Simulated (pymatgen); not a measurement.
# Na₂TiSi₄O₁₁ seen with X-rays and with neutrons

Na₂TiSi₄O₁₁, tetragonal, space group I4/m (No. 87); a = 10.727 Å and c = 7.948 Å. The two patterns below are simulations from the same structure, for Cu Kα radiation (1.5418 Å) and neutrons of 1.622 Å (without magnetic scattering). The axis d doesn’t depend on the wavelength, so lines of the same planes stand at the same place.

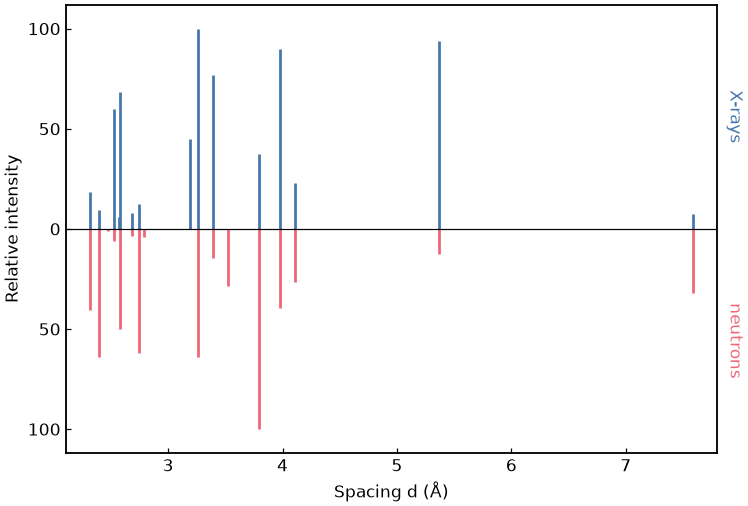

In the range that both cover, (301) (d = 3.261 Å) is the strongest line with X-rays and (220) (d = 3.792 Å) with neutrons. (220) goes from 38 % with X-rays to 100 % with neutrons. (200) goes from 94 % with X-rays to 13 % with neutrons. X-rays scatter from electrons, so Ti with 22 of them outweighs O with 8, and the atoms' scattering falls off towards small d. Neutrons scatter from nuclei, without such a fall-off, and with scattering lengths that have nothing to do with the number of electrons: −3.4 fm for Ti, 4.1 fm for Si, 3.6 fm for Na and 5.8 fm for O. The negative sign of Ti means a phase opposite to that of the other nuclei. The X-ray pattern was computed with the atoms at rest, the neutron pattern with B factors of 1.2 to 1.5 Å². Both patterns are scaled to their strongest line in the range shown; lines under about 2 % are missing.

Wall times of the underlying runs (pymatgen, Na2TiSi4O11), all on 1 thread of Arm Neoverse V1, shared host:

| run | wall time |
| --- | --- |
| X-ray powder pattern | 2.1 s |
| neutron powder pattern | 1.7 s |
